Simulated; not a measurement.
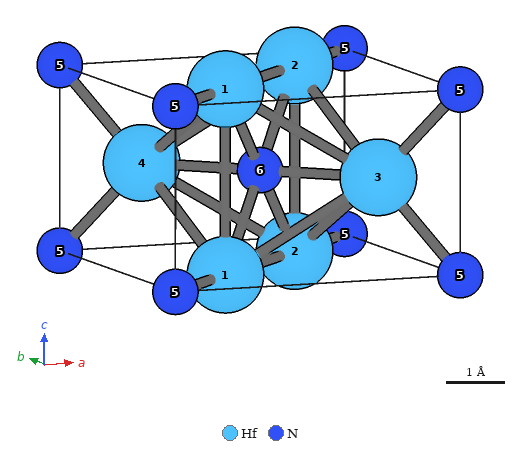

The input geometry (ball-and-stick view of the cell of the calculation, seen slightly off an axis; atoms are numbered from 1 in the order of the input). An atom can appear more than once, as a periodic image.

# Run report: Hf2N, single-point calculation

System: Hf2N (6 atoms in the cell).
Method: DFT LDA, scalar-relativistic, plane waves, PAW, no spin polarisation.

The structure derives from a Materials Project entry. Figures and captions count atoms from 1; the log counts them from 0 in places.

## The input
```yaml
crystal:
  lattice:
    - [5.31312402, 0.0, 0.0]
    - [0.0, 5.31312402, 0.0]
    - [0.0, 0.0, 3.24209839]
  atoms:
    - { symbol: Hf, position: [0.29553637, 0.29553637, 0.0] }
    - { symbol: Hf, position: [0.70446363, 0.70446363, 0.0] }
    - { symbol: Hf, position: [0.79553637, 0.20446363, 0.5] }
    - { symbol: Hf, position: [0.20446363, 0.79553637, 0.5] }
    - { symbol: "N", position: [0.0, 0.0, 0.0] }
    - { symbol: "N", position: [0.5, 0.5, 0.5] }
basis:
  ecutwfc: 420
kpoints:
  mp_grid: { grid: [4, 4, 6] }
hamiltonian:
  xc: lda
scf:
  occupations: { method: gaussian, width: 0.1 }
output:
  forces: true
  stress: true
  eigenvalues: true
```

Run on 2 threads of Arm Neoverse V2, 24 GiB of memory available, shared host.

Launched with:
```bash
dft run input.yaml --threads 2 --pin off --max-ram 6144MiB --backend cpu --events-out ev --progress --plain --runs-dir out
```

## Log
```
Engine: dft, aarch64-unknown-linux-gnu
Pseudopotentials: kind: paw
Pseudopotential: Hf, paw, valence charge 26, recommended cutoff 420 eV (normal), Hf.paw
Pseudopotential: N, paw, valence charge 5, recommended cutoff 420 eV (normal), N.paw
Functional definition: SPW92
  exchange = slater_x
  correlation = pw_c
Crystal: 6 atoms, lattice volume = 91.522 Å³
Basis set: ecut = 420 eV, 1811 PW (Γ)
Bands: 69, of which v1, the nominal top of the filled ones, is band 57 counted from 1 (56 counted from 0)
Symmetry: 16 space group operations
Space group: P42/mnm (ITA 136), of the structure as read, at distance tolerance 4.5e-5 Å
k-points: 24 of 96
Non-local potential: Hf, projectors of the file, l = 0: 3, l = 1: 2, l = 2: 2, l = 3: 3
Non-local potential: N, projectors of the file, l = 0: 2, l = 1: 2, l = 2: 1
PAW form: soft (Blöchl's): semilocal exchange-correlation on the pseudo side does not see the compensation charge
PAW frozen core: Hf, regenerated for the run's functional, and the local potential with it (the file was generated under x = pbe(κ = 0.804, μ = 0.2195149727645171), c = pbe(β = 0.06672455060314922))
PAW frozen core: N, regenerated for the run's functional, and the local potential with it (the file was generated under x = pbe(κ = 0.804, μ = 0.2195149727645171), c = pbe(β = 0.06672455060314922))
PAW one-centre angular grid: Hf, 590 points (default); XC on 64 Gauss nodes
PAW one-centre angular grid: N, 110 points (default); XC on 64 Gauss nodes
Initial density: superposition of atomic densities (neutral atoms: chi_scale 0, normalization atom), corrected by the library's trained network
Initial wavefunctions: pseudopotential atomic-orbital guess
Functional: x = slater, c = lda
SCF iter   1: F=—  HF=-62663.468182 eV  |F-HF|=—  |Δ(HF+E_count)|=         —  Δρ=7.09e-3  dr2=2.13e-2  ethr=1.77e-3  ⟨swp⟩=4.5  Hψ=4781  notcnv=0  defer=27
preconditioner: auto → Kerker (q_TF=auto, 2.830 Å⁻¹)  [metal: Δε(μ)=0.052 eV  Ē_g=17.860 eV  σ=0.100 eV  W_gap=0.28  n_scr=38 (ndim 8)  ℏωp=40.0 eV  f_vac=0.000  D(μ)=2.20/eV (n_scr^D=10)]
SCF iter   2: F=—  HF=-62663.465448 eV  |F-HF|=—  |Δ(HF+E_count)|=   2.73e-3  Δρ=4.31e-3  dr2=8.79e-3  ethr=1.87e-5  ⟨swp⟩=2.6  Hψ=2982  notcnv=0  defer=42
SCF iter   3: F=—  HF=-62663.465373 eV  |F-HF|=—  |Δ(HF+E_count)|=   7.55e-5  Δρ=1.27e-3  dr2=1.36e-3  ethr=7.71e-6  ⟨swp⟩=2.0  Hψ=2300  notcnv=0  defer=42
SCF iter   4: F=—  HF=-62663.464162 eV  |F-HF|=—  |Δ(HF+E_count)|=   1.21e-3  Δρ=4.83e-4  dr2=1.89e-4  ethr=1.19e-6  ⟨swp⟩=2.0  Hψ=2903  notcnv=0  defer=42
SCF iter   5: F=—  HF=-62663.464128 eV  |F-HF|=—  |Δ(HF+E_count)|=   3.43e-5  Δρ=2.15e-4  dr2=3.01e-5  ethr=1.66e-7  ⟨swp⟩=2.0  Hψ=2511  notcnv=0  defer=42
SCF iter   6: F=—  HF=-62663.464103 eV  |F-HF|=—  |Δ(HF+E_count)|=   2.43e-5  Δρ=4.18e-5  dr2=1.62e-6  ethr=2.64e-8  ⟨swp⟩=2.1  Hψ=2909  notcnv=0  defer=42
SCF iter   7: F=—  HF=-62663.464103 eV  |F-HF|=—  |Δ(HF+E_count)|=   6.71e-7  Δρ=1.05e-5  dr2=1.49e-7  ethr=1.42e-9  ⟨swp⟩=2.1  Hψ=2597  notcnv=0  defer=42
SCF iter   8: F=-62663.464103 eV  HF=-62663.464103 eV  |F-HF|=1.61e-8  |Δ(HF+E_count)|=   2.84e-8  Δρ=4.45e-6  dr2=2.06e-8  ethr=8.77e-11  ⟨swp⟩=9.8  Hψ=7317  notcnv=0
SCF 1 converged in 8 iterations: F = -62663.464103 eV  dr2 = 2.06e-8
  greatest PAW one-centre occupation: 0.998 electrons in one spin orbital (limit 2), on the Hf atom at site 3 (counted from 0), in its partial waves of l = 3
SCF converged after 8 iterations
Free energy (F): -62663.464103 eV
Harris-Foulkes:  -62663.464103 eV  (|F-HF|=1.61e-8)
Internal energy: -62663.453092 eV  (E = F + TS)
E sigma→0 (E₀):  -62663.458597 eV
Entropy (-TS):   -0.011010 eV (-1.835 meV/atom)
Fermi energy:    20.673099 eV
--- Per-component energies (eV) ---
  E_band       = 354.642477
  E_kinetic    = 1961.954327
  E_local      = -20015.549748  (includes V_loc(G=0)·N_el)
  E_nonlocal   = -4837.050261
  E_hartree    = 9423.721906
  E_xc         = -1311.316072
  E_vxc        = -1221.412962  (∫ρ·V_xc dr)
  E_paw        = -26978.814979  (= ΣΔE_a)
  E_vpaw       = 5619.263421  (= ΣTr[D̂ρ^β])
  E_aug_tail   = 0.000181  (compensation charges beyond the density's cutoff)
  E_ewald      = -20916.387504
  E_core_change = 9.989058  (= ΣΔE_core)
  E_smearing   = -0.011010  (= −TS)
  E_closure    = -0.000000  (closes the sum)
  Σ components = -62663.464103   (vs F -62663.464103, Δ=0.00e0)
--- Forces (eV/Å), atoms counted from 1 ---
  atom   1  Hf    -0.02055565    -0.02055565    -0.00000000
  atom   2  Hf     0.02055565     0.02055565     0.00000000
  atom   3  Hf    -0.02055565     0.02055565     0.00000000
  atom   4  Hf     0.02055565    -0.02055565    -0.00000000
  atom   5  N      0.00000000     0.00000000     0.00000000
  atom   6  N      0.00000000     0.00000000     0.00000000
  max |Σ_I F_I| component: 1.73e-17 eV/Å
--- Stress (GPa, compression-positive) ---
       -7.008920      -0.000000      -0.000000
       -0.000000      -7.008920      -0.000000
       -0.000000      -0.000000      -8.107801
  P = ⅓ Tr σ = -7.3752 GPa (-73.752 kbar)
--- Band table (eV; the first three rows and the last of 24) ---
  k-point 0: bands = ["-40.9429", "-40.8775", "-40.8775", "-40.8491", "-10.4225", "-9.9361", "-9.8704", "-9.8704", "-9.6478", "-9.4941", "-9.4107", "-9.4107", "-9.2869", "-9.2869", "-9.2849", "-9.2531", "4.7355", "6.5319", "9.0535", "9.0583", "9.0583", "9.0724", "9.0861", "9.0955", "9.0955", "9.0982", "9.0982", "9.0999", "9.1062", "9.1068", "9.1125", "9.1125", "9.1134", "9.1243", "9.1262", "9.1262", "9.1373", "9.1382", "9.1382", "9.1397", "9.1513", "9.1636", "9.1639", "9.1754", "9.1754", "9.2139", "13.9893", "13.9893", "15.2125", "16.0121", "16.2521", "16.2521", "17.2843", "18.6210", "20.7007", "21.4887", "21.7113", "21.8461", "21.8461", "22.2819", "22.4386", "22.4386", "23.4280", "23.8562", "23.9566", "23.9566", "26.7752", "26.7752", "27.2879"]
  k-point 1: bands = ["-40.9325", "-40.8735", "-40.8735", "-40.8513", "-10.3553", "-9.8831", "-9.8225", "-9.8225", "-9.7210", "-9.5463", "-9.5136", "-9.5136", "-9.4163", "-9.3125", "-9.3125", "-9.2907", "4.9542", "6.4881", "9.0653", "9.0703", "9.0703", "9.0822", "9.0837", "9.0837", "9.0842", "9.0974", "9.0993", "9.0993", "9.0994", "9.1073", "9.1160", "9.1160", "9.1201", "9.1271", "9.1271", "9.1293", "9.1309", "9.1419", "9.1426", "9.1426", "9.1479", "9.1608", "9.1663", "9.1663", "9.1734", "9.2022", "14.4529", "14.4529", "14.6397", "16.2626", "16.2626", "16.7662", "16.7787", "19.0834", "20.3441", "20.4675", "20.4675", "20.8145", "22.1625", "22.9745", "23.6034", "23.6034", "23.7525", "23.7525", "23.8181", "24.7300", "26.6147", "27.0021", "27.0021"]
  k-point 2: bands = ["-40.9073", "-40.8655", "-40.8655", "-40.8603", "-10.1899", "-9.8312", "-9.7662", "-9.7431", "-9.7281", "-9.7281", "-9.6783", "-9.6783", "-9.6163", "-9.4000", "-9.3980", "-9.3980", "5.4388", "6.2957", "9.0717", "9.0717", "9.0851", "9.0865", "9.0919", "9.0919", "9.0946", "9.0969", "9.0994", "9.0994", "9.1044", "9.1140", "9.1140", "9.1156", "9.1164", "9.1200", "9.1343", "9.1361", "9.1361", "9.1410", "9.1443", "9.1443", "9.1446", "9.1536", "9.1541", "9.1541", "9.1753", "9.2027", "14.3214", "15.3472", "15.3472", "15.7273", "16.2230", "16.2230", "18.0136", "19.5670", "19.5670", "19.7324", "19.7948", "19.9167", "23.0632", "23.2652", "23.2652", "24.1197", "24.5810", "24.5810", "24.6211", "25.8679", "26.2367", "26.5143", "26.5455"]
  k-point 23: bands = ["-40.8783", "-40.8783", "-40.8628", "-40.8628", "-10.2588", "-10.2588", "-10.0248", "-10.0248", "-9.5367", "-9.5367", "-9.5046", "-9.5046", "-9.5023", "-9.5023", "-9.3658", "-9.3658", "5.8420", "5.8420", "9.0786", "9.0786", "9.0975", "9.0975", "9.0988", "9.0988", "9.0995", "9.0995", "9.1024", "9.1024", "9.1031", "9.1031", "9.1167", "9.1167", "9.1263", "9.1263", "9.1274", "9.1274", "9.1304", "9.1304", "9.1428", "9.1428", "9.1460", "9.1460", "9.1482", "9.1482", "9.1849", "9.1849", "15.0394", "15.0394", "15.3271", "15.3271", "15.8338", "15.8338", "19.0513", "19.0513", "19.8640", "19.8640", "20.2163", "20.2163", "22.0055", "22.0055", "23.6519", "23.6519", "25.2713", "25.2713", "26.3508", "26.3508", "26.9587", "26.9587", "27.4084"]
```

## Key numbers

| quantity | value |
| --- | --- |
| outcome | converged |
| space group (tolerance 0.01 Å) | P4₂/mnm (136) |
| electrons treated | 114 |
| free energy | −62663.4641 eV |
| Fermi energy | 20.673 eV |
| gap on the k-point mesh | none (metallic) |
| pressure | −7.38 GPa |
| largest force (length of the vector) | 0.029 eV/Å |
| wall time | 4.6 s (CPU time 8.9 s) |
| peak memory | 0.42 GiB |

Spin–orbit coupling is left out, which matters for Hf. The cell is under a tension of 7.4 GPa at this level, so it is not at its equilibrium volume.
